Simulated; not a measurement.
## Where Br_S puts its levels in the gap of Al2HgS4 (I-4)

Wanted: the transition levels of a substitutional impurity in Al2HgS4 (I-4), from a cell of 56 host atoms with 1 S taken out and 1 Br put in.

Program: an electronic-structure code. Level of theory: place-levels on PBEsol runs: charge-transition levels and formation energies with image-charge correction and potential alignment at the atomic sites. Results are calculated unless marked as measured.

### Step 1. The structure

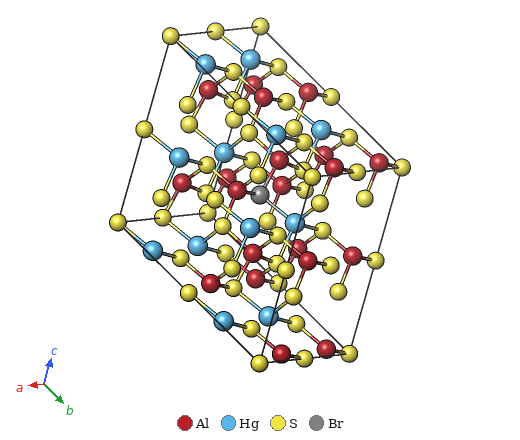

The cell as given, slightly off an axis (aluminium red, mercury blue, sulfur yellow, bromine grey). Bonds to atoms that aren't drawn are left out. Some periodic images of atoms are drawn too.

The cell holds 56 atoms: 16 Al, 8 Hg, 31 S and 1 Br. Cell: a = 12.839 Å, b = 12.839 Å, c = 12.839 Å, α = 129.2°, β = 129.2°, γ = 74.7°. It derives from Al2HgS4 (space group I-4). Nearest the centre at fractional (0.567, 0.296, 0.501): Br39 at 0.00 Å, Al36 at 2.26 Å, Al37 at 2.27 Å, Hg52 at 2.54 Å, S33 at 3.56 Å, S41 at 3.59 Å, S14 at 3.59 Å, S6 at 3.60 Å.

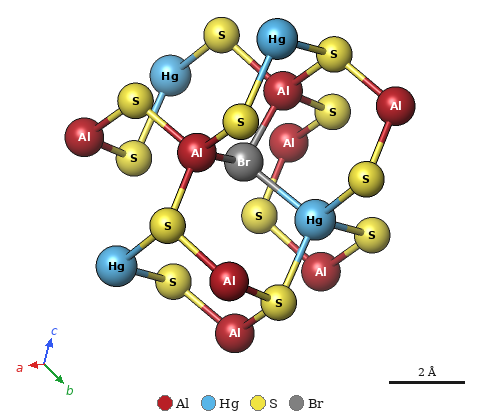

The atoms within 5 Å of the centre.

Screening for the image-charge correction: ε∞ = (6.12, 6.12, 5.71), ε0 = (10.48, 10.48, 9.47), computed on the host (DFPT, PBEsol).

The cell's shortest repeat is 11.0 Å.

### Step 2. Charge states

Levels follow from differences of total energies between charge states, each relaxed by itself.

Each atom starts 0.03 Å or so off its site in a random direction. Forces are taken at the zone centre alone. The cell holds 1 electron more than the neutral one, with a uniform background that keeps it neutral on the whole.

One of the inputs; charge, spin and start change from state to state.

File qm1.relax/input.yaml:

```yaml
crystal:
  lattice:
    - [-5.50830388, 5.50830388, 10.20565137]
    - [5.50830388, -5.50830388, 10.20565137]
    - [5.50830388, 5.50830388, -10.20565137]
  atoms:
    - { symbol: Al, position: [0.125, 0.375, 0.25] }
    - { symbol: Al, position: [0.25, 0.25, 0.0] }
[... 3 atom lines left out ...]
    - { symbol: S, position: [0.20421756, 0.20473551, 0.27160679] }
    - { symbol: S, position: [0.43312872, 0.43261077, 0.22839321] }
[... 1 atom line left out ...]
    - { symbol: Al, position: [0.25, 0.25, 0.5] }
[... 2 atom lines left out ...]
    - { symbol: S, position: [0.29526449, 0.06687128, 0.99948205] }
[... 1 atom line left out ...]
    - { symbol: S, position: [0.43312872, 0.43261077, 0.72839321] }
[... 4 atom lines left out ...]
    - { symbol: S, position: [0.29526449, 0.56687128, 0.49948205] }
[... 1 atom line left out ...]
    - { symbol: S, position: [0.43312872, 0.93261077, 0.22839321] }
[... 7 atom lines left out ...]
    - { symbol: Al, position: [0.625, 0.375, 0.25] }
[... 3 atom lines left out ...]
    - { symbol: S, position: [0.79526449, 0.06687128, 0.49948205] }
    - { symbol: S, position: [0.70421756, 0.20473551, 0.27160679] }
[... 1 atom line left out ...]
    - { symbol: Al, position: [0.625, 0.375, 0.75] }
    - { symbol: Al, position: [0.75, 0.25, 0.5] }
    - { symbol: Hg, position: [0.5, 0.0, 0.5] }
    - { symbol: Br, position: [0.56738923, 0.29578244, 0.50051795] }
[... 1 atom line left out ...]
    - { symbol: S, position: [0.70421756, 0.20473551, 0.77160679] }
    - { symbol: S, position: [0.93312872, 0.43261077, 0.72839321] }
    - { symbol: Al, position: [0.625, 0.875, 0.25] }
[... 8 atom lines left out ...]
    - { symbol: Hg, position: [0.5, 0.5, 0.5] }
[... 1 atom line left out ...]
    - { symbol: S, position: [0.79526449, 0.56687128, 0.99948205] }
    - { symbol: S, position: [0.70421756, 0.70473551, 0.77160679] }
    - { symbol: S, position: [0.93312872, 0.93261077, 0.72839321] }
  host:
    repeats: [2, 2, 2]
    atoms:
      - { symbol: Al, position: [0.25, 0.75, 0.5] }
      - { symbol: Al, position: [0.5, 0.5, 0.0] }
      - { symbol: Hg, position: [0.0, 0.0, 0.0] }
      - { symbol: S, position: [0.13477846, 0.59156487, 0.00103589] }
      - { symbol: S, position: [0.59052898, 0.13374256, 0.99896411] }
      - { symbol: S, position: [0.40843513, 0.40947102, 0.54321358] }
      - { symbol: S, position: [0.86625744, 0.86522154, 0.45678642] }
total_charge: -1
basis:
  ecutwfc: 420
  xc_grid: 2
hamiltonian:
  xc: pbesol
kpoints:
  mp_grid: { grid: [1, 1, 1] }
scf:
  occupations: { method: fixed }
  max_iter: 60
output:
  forces: true
  charged_corrections:
    epsilon: [6.12, 6.12, 5.71]
    static_epsilon: [10.48, 10.48, 9.47]
    defect_position: [0.572681, 0.29873, 0.506774]
relax:
  f_tol: 0.02
  max_steps: 80
  random_displacement: { amplitude: 0.03, seed: 9628 }
checkpoint:
  write: "../qm1.relax.run"
  compress: false
  write_wavefunctions: true
  write_every: 100000
```

The run is started by

```
$ dft run input.yaml --threads 4 --pin off --max-ram 6594MiB --backend cpu --events-out ev --progress --plain --runs-dir out
```

The run of this state that the levels use, under PBEsol:

File qm1.point/input.yaml:

```yaml
crystal:
  checkpoint: "../qm1.relax.run"
  host: checkpoint
total_charge: -1
basis:
  ecutwfc: 420
  xc_grid: 2
hamiltonian:
  xc: pbesol
kpoints:
  mp_grid: { grid: [1, 1, 1] }
scf:
  occupations: { method: fixed }
  max_iter: 60
output:
  forces: true
  eigenvalues: true
  charged_corrections:
    epsilon: [6.12, 6.12, 5.71]
    static_epsilon: [10.48, 10.48, 9.47]
    defect_position: [0.572681, 0.29873, 0.506774]
  eigenstates: { localisation: true }
  populations: true
  band_densities: [{ bands: [v1, v1] }, { bands: [c1, c1] }]
  write_density: true
  write_potential: true
  volumetric_format: npy
  elf: true
checkpoint:
  read: "../qm1.relax.run"
  write: "../qm1.point.run"
  compress: false
  write_wavefunctions: false
  write_every: 100000
```

Relaxations under PBEsol at the zone centre alone; times on 4 threads of AMD EPYC 9R45, shared host:

```csv
charge,moment (μB),occupations,outcome,steps,largest displacement against the far atoms (Å),time
−1,0,fixed,converged,9,0.62,23 s
0,1,fixed,converged,7,0.60,31 s
+1,0,fixed,converged,6,0.61,15 s
```

Single points under PBEsol at the zone centre alone; times on 4 threads of AMD EPYC 9R45, shared host:

```
charge  moment (μB)  occupations    outcome   time
    −1            0        fixed  converged    3 s
     0            1        fixed  converged  8.4 s
    +1            0        fixed  converged    3 s
```

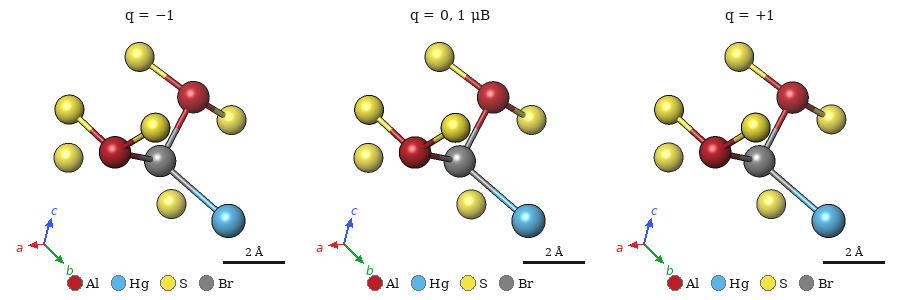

The structures near the centre after relaxation with PBEsol, by charge. Bonds to atoms that aren't drawn are left out.

Distances (Å) from Br39 to the nearest atoms after relaxation with PBEsol:

| charge | moment (μB) | 1. | 2. | 3. | 4. | 5. | 6. |
| --- | --- | --- | --- | --- | --- | --- | --- |
| −1 | 0 | Al 2.48 | Al 2.48 | Hg 3.06 | S 3.61 | S 3.62 | S 3.62 |
| 0 | 1 | Al 2.48 | Al 2.48 | Hg 3.07 | S 3.61 | S 3.62 | S 3.63 |
| +1 | 0 | Al 2.47 | Al 2.48 | Hg 3.09 | S 3.62 | S 3.62 | S 3.64 |

### Step 3. Levels against the band edges, PBEsol

A charged cell interacts with its images and the background, and its potential has another zero than the host's. place-levels removes the first by a point-charge model, screened by the static dielectric constant since the ions have relaxed around the charge, and the second by comparing potentials at atoms far from the defect.

The host is a run of the defect-free crystal in the same cutoffs, grids and k-points, so that basis and sampling errors cancel in part in the differences. The host is run in a cell of 7 atoms on a matching mesh. Its band edges are searched through the zone by a band path, so the gap is smaller than, or equal to, that on the mesh. Chemical potentials are energies per atom of S (S12 rings, Pnnm, not the stable S8 form) and Br (solid Br2 (Cmce)), run with the same functional and cutoff.

File levels.point.yaml:

```yaml
host:
  run: host.point.run
states: [qm1.point.run, q0_M1.point.run, qp1.point.run]
geometry_from:
  qm1.point.run: qm1.relax.run
  q0_M1.point.run: q0_M1.relax.run
  qp1.point.run: qp1.relax.run
  host.point.run: host.relax.run
chemical_potentials:
  S:
    energy: -884.879081
    dataset: "<sha256 of the dataset>"
  Br:
    energy: -2736.47272
    dataset: "<sha256 of the dataset>"
```

The run is started by

```
$ dft place-levels levels.point.yaml -- --threads 4 --pin off --max-ram 6594MiB
```

Numbers of over 12 decimals in the logs are rounded to 6 here.

What it wrote:

```text
[... repeated set-up lines and file paths are left out, and long positions are rounded to six places ...]
(+1/0) 1.948 eV above the valence edge, 0.197 eV under the conduction edge
(0/-1) 2.151 eV above the valence edge, in the conduction band
formation energy of charge +1: -1.013 eV with the Fermi level at the valence edge
formation energy of charge 0: +0.935 eV with the Fermi level at the valence edge
formation energy of charge -1: +3.085 eV with the Fermi level at the valence edge
  edges by pbesol, gap 2.144 eV; the host is sampled to repeats of 11.02 Å
  the defect's cells are sampled to repeats of 11.02 Å, like sampling
  charge +1: -147956.9116 eV with its correction of +0.216 eV, at epsilon [10.48, 10.48, 9.47], aligned at sites: +0.0257 eV, mean over 29 atomic sites at or beyond 5.51 Å from the host's site at [0.5674, 0.2962, 0.5007] by the defect at [0.5727, 0.2987, [...]
  charge 0: +0.000 eV for its dipole among its images, +0.008 omitted
  charge -1: -147942.8768 eV with its correction of -0.002 eV, at epsilon [10.48, 10.48, 9.47], aligned at sites: +0.1924 eV, mean over 29 atomic sites at or beyond 5.51 Å from the host's site at [0.5674, 0.2962, 0.5007] by the defect at [0.5727, 0.2987, [...]
  of states[2] (qp1.point.run): how wide its charge is, is not read beside other atoms or cores, and a band state would take no correction. [...]
  of states[1] (q0_M1.point.run): its only k-point is the zone centre, where a defect's energies can be off by tenths of an eV or more: see "From the zone centre to a mesh" in the quickstart; [...]
  of states[0] (qm1.point.run): how wide its charge is, is not read beside other atoms or cores, and a band state would take no correction. [...]
```

The job ended after 0.11 s (4 threads of AMD EPYC 9R45, shared host).

Under PBEsol the gap is 2.14 eV, (+1/0) 1.95, (0/−1) 2.15 (outside the gap) eV.

Levels between the charges placed, in eV above the valence top:

```csv
,gap (eV),(+1/0),(0/−1)
PBEsol,2.14,1.95,2.15
```

Corrections by state:

| charge | moment (μB) | image terms and alignment (eV) | band filling (eV) | ε used | over the lowest of its charge, as the program ranks them, band filling apart (eV) |
| --- | --- | --- | --- | --- | --- |
| +1 | 0.0 | 0.216 | - | principal values (9.47, 10.48, 10.48) | 0.000 |
| 0 | 1.0 | 0.000 | - | - | 0.000 |
| −1 | 0.0 | -0.002 | - | principal values (9.47, 10.48, 10.48) | 0.000 |

From the program's caveats on the states, each cut to its opening words:

- charge +1, −1: how wide its charge is, is not read beside other atoms or cores, and a band state would take no correction
- charge +1, 0 (1 μB), −1: its only k-point is the zone centre, where a defect's energies can be off by tenths of an eV or more
- charge +1: its displacements don't fall off away from the defect: farther atoms stand 0.037 Å off the host's places
- charge 0 (1 μB), −1: its displacements don't fall off away from the defect: farther atoms stand 0.035 Å off the host's places
- charge 0 (1 μB): flagged: stability check not made

Chemical potentials of the elements' reference phases, run alike. Formation energies (elemental references), with the Fermi level at the valence top and at the conduction bottom (gap 2.14 eV):

```
charge  at valence top (eV)  at conduction bottom (eV)  correction included (eV)
    +1                -1.01                       1.13                      0.22
     0                 0.93                       0.93                      0.00
    −1                 3.09                       0.94                      0.00
```

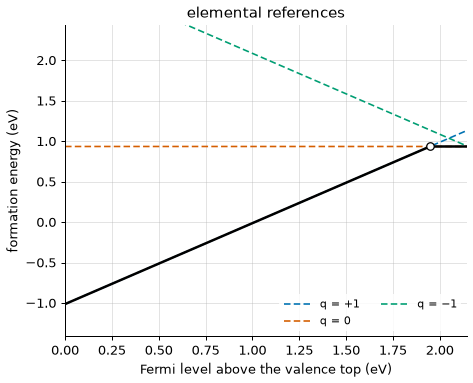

Formation energy against Fermi level; the thick line follows the lowest charge state and circles mark the transition levels.

### Step 4. place-levels, LDA

LDA on the same structure is run to see how far the result rests on the functional, though not on the errors that semilocal functionals share.

File qm1.lda/input.yaml:

```yaml
crystal:
  checkpoint: "../qm1.relax.run"
  host: checkpoint
total_charge: -1
basis:
  ecutwfc: 420
  xc_grid: 2
hamiltonian:
  xc: lda
kpoints:
  mp_grid: { grid: [1, 1, 1] }
scf:
  occupations: { method: fermi_dirac, width: 0.01 }
  max_iter: 60
output:
  forces: true
  eigenvalues: true
  charged_corrections:
    epsilon: [6.12, 6.12, 5.71]
    static_epsilon: [10.48, 10.48, 9.47]
    defect_position: [0.572681, 0.29873, 0.506774]
checkpoint:
  write: "../qm1.lda.run"
  compress: false
  write_wavefunctions: false
  write_every: 100000
```

Run time: 4.2 s. Hardware: 4 threads; peak memory 1.4 GiB; 14 s of CPU time.

File levels.lda.yaml:

```yaml
host:
  run: host.lda.run
states: [qm1.lda.run, q0_M1.lda.run, qp1.lda.run]
geometry_from:
  qm1.lda.run: qm1.relax.run
  q0_M1.lda.run: q0_M1.relax.run
  qp1.lda.run: qp1.relax.run
  host.lda.run: host.relax.run
```

The run is started by

```
$ dft place-levels levels.lda.yaml -- --threads 4 --pin off --max-ram 6594MiB
```

What it wrote:

```text
(+1/0) 1.875 eV above the valence edge, 0.174 eV under the conduction edge
(0/-1) 2.072 eV above the valence edge, in the conduction band
  edges by lda, gap 2.049 eV; the host is sampled to repeats of 11.02 Å
[... the lines on each state left out ...]
```

It took 0.13 s on 4 threads.

Under LDA the gap is 2.05 eV, (+1/0) 1.87, (0/−1) 2.07 (outside the gap) eV; the stage before (PBEsol) gave a gap of 2.14 eV and levels within 0.08 eV of these.

### Step 5. A changed set-up

The levels are placed again with one choice changed, to see how much they rest on it.

levels.try1.yaml is levels.point.yaml with these lines changed:

```diff
+epsilon: 500.0
+static_epsilon: 500.0
```

The run is started by

```
$ dft place-levels levels.try1.yaml -- --threads 4 --pin off --max-ram 6594MiB
```

What it wrote:

```text
(+1/0) 2.072 eV above the valence edge, 0.072 eV under the conduction edge; not on the lower envelope
(0/-1) 2.023 eV above the valence edge, 0.121 eV under the conduction edge; not on the lower envelope
[...]
formation energy of charge +1: -1.137 eV with the Fermi level at the valence edge
formation energy of charge 0: +0.935 eV with the Fermi level at the valence edge
formation energy of charge -1: +2.958 eV with the Fermi level at the valence edge
  edges by pbesol, gap 2.144 eV; the host is sampled to repeats of 11.02 Å
[... the lines on each state left out ...]
```

The job ended after 0.14 s (4 threads of AMD EPYC 9R45 (Zen 5), shared host).

The change: a very large dielectric constant, which removes the point-charge term and changes the alignment.

Levels in eV above the valence top; the changed ones are not the defect's:

```csv
,gap (eV),(+1/0),(0/−1)
changed,2.14,2.07,2.02
as set up,2.14,1.95,2.15
```

The largest shift is 0.13 eV.

### Step 6. Cost and result

Levels between neighbouring charges, in eV above each run's own valence top:

|  | gap (eV) | (+1/0) | (0/−1) | CPU time a state at this stage (restarts are quicker than cold starts) |
| --- | --- | --- | --- | --- |
| PBEsol, zone centre alone | 2.14 | 1.95 | 2.15 | 17 s |
| LDA on PBEsol structures, zone centre alone | 2.05 | 1.87 | 2.07 | 21 s |

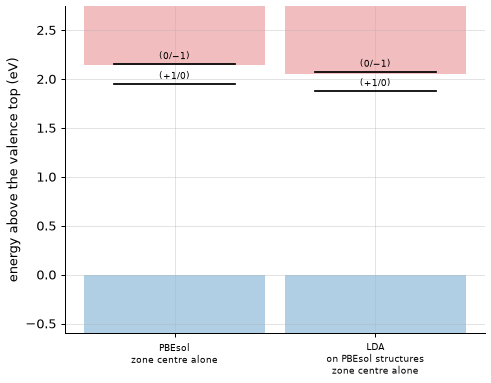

Levels between stable charges at each rung, each against its own band edges (shaded).

### Step 7. Results

- gap of the host: 2.14 eV (PBEsol)
- level (plus 1/0): 1.95 eV above the valence top
- level (0/minus 1): 2.15 eV above the valence top, past the conduction bottom
- lowest of the charges placed, just above the valence top (0.02 eV): +1
- lowest of the charges placed, just below the conduction bottom (0.02 eV): 0
- lowest formation energy at mid-gap of the charges run, elemental references: 0.06 eV

What this shows: Of the charges placed (−1, 0 and +1), the lowest changes at 1.95 eV (+1/0) above the valence top, in a gap of 2.14 eV. (+1/0) lies nearer to a band edge than the share of the finite-size correction in it (0.22 eV), and that correction holds for a localised charge alone. (0/−1) lies 0.01 eV from a band edge, less than the doubt on such levels. Charges above +1 were not placed, so these runs say nothing of levels that involve them. States placed: +1 at 0 μB; 0 at 1 μB; −1 at 0 μB. Other spin states or structures, where not listed, weren't placed. Br is taken at its element; compounds, which aren't counted here, bound the chemical potentials and would shift these formation energies. Limits: sampling at the zone centre alone can move energies of charged and open-shell states by tenths of an eV or more in cells of this size; PBEsol makes the gap too small and tends to spread out bound carriers; spin–orbit coupling, which can matter with heavy atoms, is left out.

[Logs are printed without paths, hosts, clocks, repeated set-up lines and the standing remarks that a program may print on its own settings, such as how far it seeks lower states.]

[Hosts, paths, dates, database ids (printed as entryN), source tags and the programs' standing remarks are cut or masked in the printed files.]

[Where a table of states has a column of steps, it counts the stored structures, which are thinned; the runs took as many ionic steps or more.]

[A defect's name tells the site on which it was built; relaxed atoms can leave that site.]

[For some hosts the program warned that the k-mesh of the response run may be too coarse for force constants and the static dielectric constant; such warnings are not shown here.]
